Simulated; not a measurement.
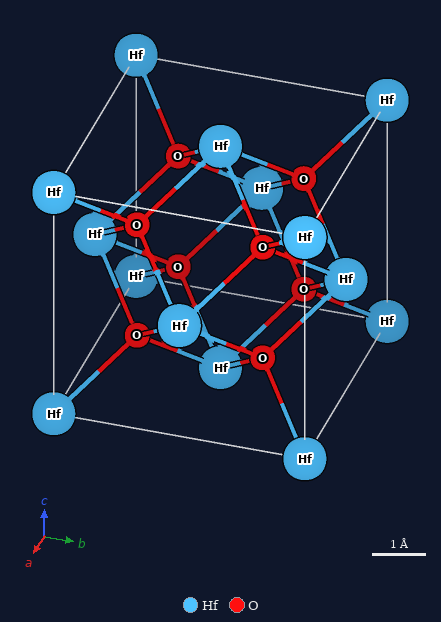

Figure 1. The structure (ball-and-stick view of the cell 4 times as large as that of the calculation, set on its symmetry axes, seen at an oblique angle). Near neighbours in the crystal (not all of them lie inside the picture): Hf has 8 O at 2.19 Å; O has 4 Hf at 2.19 Å.

**HfO₂: single-point calculation**

The run: single-point calculation of HfO₂ (Fm-3m, 3 atoms in the cell). Method and program: DFT, PBE, paw_fr, spin-orbit coupling.

The structure derives from an entry of the Crystallography Open Database.

Input
```yaml
crystal:
  lattice:
    - [0.0, 2.5316991669, 2.5316991669]
    - [2.5316991669, 0.0, 2.5316991669]
    - [2.5316991669, 2.5316991669, 0.0]
  atoms:
    - { symbol: Hf, position: [0.0, 0.0, 0.0] }
    - { symbol: O, position: [0.25, 0.25, 0.25] }
    - { symbol: O, position: [0.75, 0.75, 0.75] }
basis:
  ecutwfc: "300 eV"
kpoints:
  mp_grid: { grid: [8, 8, 8] }
hamiltonian:
  xc: pbe
  pseudopotentials: { kind: paw_fr }
scf:
  occupations: { method: fixed }
  lower_state_search: standard
output:
  forces: true
  eigenvalues: true
  stress: true
magnetization:
  noncollinear: true
  spin_orbit: true
```

Launched with:
```bash
dft run input.yaml --threads 1 --pin off --max-ram 3072MiB --backend cpu --events-out ev --progress --plain --runs-dir out
```

Log
```
Warning: basis.ecutwfc = 300 eV is below the records' recommended 420 eV, and the density's cutoff is lower with it unless basis.ecutrho_ratio is high enough to keep the records' density cutoff: compare with a run at a higher cutoff
Engine: dft, x86_64-unknown-linux-gnu
Pseudopotentials: kind: paw_fr
Pseudopotential: Hf, paw_fr, valence charge 26, recommended cutoff 420 eV (normal), Hf.paw#standard-fr
Pseudopotential: O, paw_fr, valence charge 6, recommended cutoff 420 eV (normal), O.paw#standard-fr
Functional definition: PBE
  parameter kappa = 0.804
  parameter beta = 0.06672455060314922
  exchange = pbe_x(kappa = kappa, mu = beta*pi^2/3)
  correlation = pbe_c(beta = beta)
non-collinear run that drives no moment, with spin-orbit: no starting moment large enough to seed its density (crystal.atoms[].spin), no starting occupations that ask for one, no magnetisation constraint and no magnetic field, so the semilocal B_xc is pinned to zero
Crystal: 3 atoms, lattice volume = 32.454 Å³
Basis set: ecut = 300 eV, 387 PW (Γ), exchange–correlation on 48×48×48 points (8 copies of the dense FFT grid, shifted against one another)
Bands: 46, of which v1, the nominal top of the filled ones, is band 38 counted from 1 (37 counted from 0)
Symmetry: 48 space group operations + 48 with time reversal
Magnetic group: BNS 225.117 (UNI 1619), of the structure as read, at distance tolerance 3.2e-5 Å
k-points: 29 of 512
Projection manifold: j_resolved (fully-relativistic pseudo-atomic orbitals)
Non-local potential: Hf, projectors of the file, l = 0: 3, l = 1: 4, l = 2: 4, l = 3: 6
Non-local potential: O, projectors of the file, l = 0: 2, l = 1: 4, l = 2: 2
PAW form: soft (Blöchl's): semilocal exchange-correlation on the pseudo side does not see the compensation charge
PAW one-centre angular grid: Hf, 590 points (default); XC on 64 Gauss nodes
PAW one-centre angular grid: O, 110 points (default); XC on 64 Gauss nodes
Initial density: superposition of atomic densities (chi_scale 0.1, normalization cell, long waves kept (reshape's long-wave potential 0.00 eV rms))
Initial wavefunctions: pseudopotential atomic-orbital guess
Functional: x = pbe(κ = 0.804, μ = 0.2195149727645171), c = pbe(β = 0.06672455060314922)
SCF iter   1: F=—  HF=-16879.549574 eV  |F-HF|=—  |Δ(HF+E_count)|=         —  Δρ=8.71e-2  dr2=1.71e0  dr2_m=0.00e0 (ungated)  ethr=3.10e-3  |M|=0.00e0 ∫|m|=0.00e0 μB  |m|>n=0.0e0 m-floor=0.0e0 τ_xc=0.0e0  β_m=0.30  ⟨swp⟩=4.0  Hψ=2428  notcnv=0  defer=112
preconditioner: auto → none  [insulator: Δε(μ)=3.103 eV  Ē_g=19.048 eV  n_scr=14 (ndim 8)  ℏωp=39.1 eV  f_vac=0.001  ε∞_Penn≈5.2]
SCF iter   2: F=—  HF=-16879.143009 eV  |F-HF|=—  |Δ(HF+E_count)|=   4.07e-1  Δρ=4.87e-2  dr2=4.80e-1  dr2_m=0.00e0 (ungated)  ethr=3.10e-3  |M|=0.00e0 ∫|m|=0.00e0 μB  |m|>n=0.0e0 m-floor=0.0e0 τ_xc=0.0e0  β_m=0.41  ⟨swp⟩=2.8  Hψ=1367  notcnv=0  defer=116
SCF iter   3: F=—  HF=-16879.065072 eV  |F-HF|=—  |Δ(HF+E_count)|=   7.79e-2  Δρ=2.55e-2  dr2=9.03e-2  dr2_m=0.00e0 (ungated)  ethr=1.26e-3  |M|=0.00e0 ∫|m|=0.00e0 μB  |m|>n=0.0e0 m-floor=0.0e0 τ_xc=0.0e0  β_m=0.43  ⟨swp⟩=2.0  Hψ=900  notcnv=0  defer=116
SCF iter   4: F=—  HF=-16879.061875 eV  |F-HF|=—  |Δ(HF+E_count)|=   3.20e-3  Δρ=6.30e-3  dr2=4.92e-3  dr2_m=0.00e0 (ungated)  ethr=2.38e-4  |M|=0.00e0 ∫|m|=0.00e0 μB  |m|>n=0.0e0 m-floor=0.0e0 τ_xc=0.0e0  β_m=0.56  ⟨swp⟩=2.0  Hψ=1223  notcnv=0  defer=116
SCF iter   5: F=—  HF=-16879.064424 eV  |F-HF|=—  |Δ(HF+E_count)|=   2.55e-3  Δρ=1.11e-3  dr2=2.58e-4  dr2_m=0.00e0 (ungated)  ethr=1.29e-5  |M|=0.00e0 ∫|m|=0.00e0 μB  |m|>n=0.0e0 m-floor=0.0e0 τ_xc=0.0e0  β_m=0.65  ⟨swp⟩=2.4  Hψ=993  notcnv=0  defer=116
SCF iter   6: F=—  HF=-16879.064452 eV  |F-HF|=—  |Δ(HF+E_count)|=   2.80e-5  Δρ=1.09e-4  dr2=1.35e-6  dr2_m=0.00e0 (ungated)  ethr=6.78e-7  |M|=0.00e0 ∫|m|=0.00e0 μB  |m|>n=0.0e0 m-floor=0.0e0 τ_xc=0.0e0  β_m=0.83  ⟨swp⟩=2.0  Hψ=1026  notcnv=0  defer=114
SCF iter   7: F=—  HF=-16879.064451 eV  |F-HF|=—  |Δ(HF+E_count)|=   1.24e-6  Δρ=2.86e-5  dr2=1.39e-7  dr2_m=0.00e0 (ungated)  ethr=2.63e-10  |M|=0.00e0 ∫|m|=0.00e0 μB  |m|>n=0.0e0 m-floor=0.0e0 τ_xc=0.0e0  β_m=0.71  ⟨swp⟩=10.3  Hψ=3130  notcnv=0
SCF iter   8: F=-16879.064451 eV  HF=-16879.064451 eV  |F-HF|=1.02e-8  |Δ(HF+E_count)|=   1.02e-7  Δρ=6.86e-6  dr2=8.54e-9  dr2_m=0.00e0 (ungated)  ethr=2.63e-10  |M|=0.00e0 ∫|m|=0.00e0 μB  |m|>n=0.0e0 m-floor=0.0e0 τ_xc=0.0e0  ⟨swp⟩=3.2  Hψ=1890  notcnv=0
SCF 1 converged in 8 iterations: F = -16879.064451 eV  dr2 = 8.54e-9
  greatest PAW one-centre occupation: 0.998 electrons in one spin orbital (limit 2), on the Hf atom at site 0 (counted from 0), in its partial waves of l = 3
SCF converged after 8 iterations
Magnetization: |M| = 0.0000 μB,  M = (+0.0000, +0.0000, +0.0000) μB
Absolute magnetization: 0.0000 μB (∫|m|)
  site 0: m = (+0.0000, +0.0000, +0.0000) μB, |m| = 0.0000 μB  (R = 0.90 Å)
  site 1: m = (+0.0000, +0.0000, +0.0000) μB, |m| = 0.0000 μB  (R = 0.90 Å)
  site 2: m = (+0.0000, +0.0000, +0.0000) μB, |m| = 0.0000 μB  (R = 0.90 Å)
Free energy (F): -16879.064451 eV
Harris-Foulkes:  -16879.064451 eV  (|F-HF|=1.02e-8)
Internal energy: -16879.064451 eV  (E = F + TS)
E sigma→0 (E₀):  -16879.064451 eV
Fermi energy:    16.084672 eV
--- Per-component energies (eV) ---
  E_band       = 50.296666
  E_kinetic    = 779.269604
  E_local      = -5724.532075  (includes V_loc(G=0)·N_el)
  E_nonlocal   = -1147.447110
  E_hartree    = 2628.943455
  E_xc         = -449.588267
  E_vxc        = -457.529594  (∫ρ·V_xc dr)
  E_paw        = -7266.122028  (= ΣΔE_a)
  E_vpaw       = 1342.638124  (= ΣTr[D̂ρ^β])
  E_aug_tail   = 0.018482  (compensation charges beyond the density's cutoff)
  E_ewald      = -5699.606512
  E_smearing   = -0.000000  (= −TS)
  E_closure    = -0.000000  (closes the sum)
  Σ components = -16879.064451   (vs F -16879.064451, Δ=0.00e0)
--- Forces (eV/Å), atoms counted from 1 ---
  atom   1  Hf     0.00000000    -0.00000000     0.00000000
  atom   2  O      0.00000000     0.00000000    -0.00000000
  atom   3  O      0.00000000     0.00000000     0.00000000
  max |Σ_I F_I| component: 5.78e-19 eV/Å
--- Stress (GPa, compression-positive) ---
        3.315824      -0.000000       0.000000
        0.000000       3.315824      -0.000000
       -0.000000      -0.000000       3.315824
  P = ⅓ Tr σ = 3.3158 GPa (33.158 kbar)
--- Band table (eV; the first three rows and the last of 29) ---
  k-point 0: bands = ["-44.8515", "-44.8515", "-19.0936", "-19.0936", "-11.2862", "-11.2862", "-11.2862", "-11.2862", "-2.7393", "-2.7393", "0.0977", "0.0977", "4.0263", "4.0263", "4.0263", "4.0263", "4.1601", "4.1601", "5.7420", "5.7420", "5.7924", "5.7924", "5.7924", "5.7924", "5.9367", "5.9367", "10.6804", "10.6804", "10.6804", "10.6804", "10.7217", "10.7217", "15.4383", "15.4383", "15.5954", "15.5954", "15.5954", "15.5954", "20.0200", "20.0200", "20.0200", "20.0200", "21.9019", "21.9019", "26.4883", "26.4883"]
  k-point 1: bands = ["-44.8494", "-44.8494", "-19.1065", "-19.1065", "-11.3574", "-11.3574", "-11.2959", "-11.2959", "-2.5266", "-2.5266", "-0.0406", "-0.0406", "4.0278", "4.0278", "4.0316", "4.0316", "4.1416", "4.1416", "5.7485", "5.7485", "5.7915", "5.7915", "5.7943", "5.7943", "5.9074", "5.9074", "10.8743", "10.8743", "10.8957", "10.8957", "11.1630", "11.1630", "15.0205", "15.0205", "15.2186", "15.2186", "15.3003", "15.3003", "20.2906", "20.2906", "20.3319", "20.3319", "22.5138", "22.5138", "25.8811", "25.8811"]
  k-point 2: bands = ["-44.8443", "-44.8443", "-19.1381", "-19.1381", "-11.5190", "-11.5190", "-11.3198", "-11.3198", "-2.0301", "-2.0301", "-0.3236", "-0.3236", "4.0263", "4.0263", "4.0371", "4.0371", "4.1029", "4.1029", "5.7587", "5.7587", "5.7858", "5.7858", "5.7902", "5.7902", "5.8557", "5.8557", "11.2505", "11.2505", "11.2743", "11.2743", "12.1462", "12.1462", "14.1033", "14.1033", "14.6525", "14.6525", "14.7855", "14.7855", "20.6674", "20.6674", "20.8103", "20.8103", "23.1696", "23.1696", "25.3805", "25.3805"]
  k-point 28: bands = ["-44.8322", "-44.8322", "-19.2100", "-19.2100", "-11.7121", "-11.7121", "-11.5423", "-11.5423", "-0.9115", "-0.9115", "-0.6634", "-0.6634", "4.0373", "4.0373", "4.0410", "4.0410", "4.0489", "4.0489", "5.7742", "5.7742", "5.7799", "5.7799", "5.7901", "5.7901", "5.7987", "5.7987", "10.8205", "10.8205", "11.0050", "11.0050", "13.4434", "13.4434", "13.6175", "13.6175", "14.6708", "14.6708", "15.8790", "15.8790", "20.9451", "20.9451", "21.2736", "21.2736", "23.1861", "23.1861", "23.3401", "23.3401"]
```

Summary

| quantity | value |
| --- | --- |
| outcome | converged |
| space group (tolerance 0.01 Å) | Fm-3m (225) |
| electrons treated | 38 |
| free energy | −16879.0645 eV |
| Fermi energy | 16.085 eV |
| gap on the k-point mesh | 3.84 eV |
| net moment of the cell | 0.00 μB |
| integrated absolute moment | 0.00 μB |
| pressure | 3.32 GPa |
| largest force (length of the vector) | under 0.001 eV/Å |
| hardware | 1 thread of Intel Xeon (Sapphire Rapids), 64 GiB of memory available, shared host |
| wall time | 3.1 s |
| peak memory | 0.46 GiB |

Remarks

Settings chosen away from the usual ones: hamiltonian.pseudopotentials set to {"kind": "paw_fr"}; magnetization set to {"noncollinear": true, "spin_orbit": true}; scf.lower_state_search set to standard; basis.ecutwfc set to 300 eV (from 420). These settings are looser than, or depart from, a standard set-up, so the numbers are not reference values for this system. Warnings of the run: the cutoff is below the recommended one.
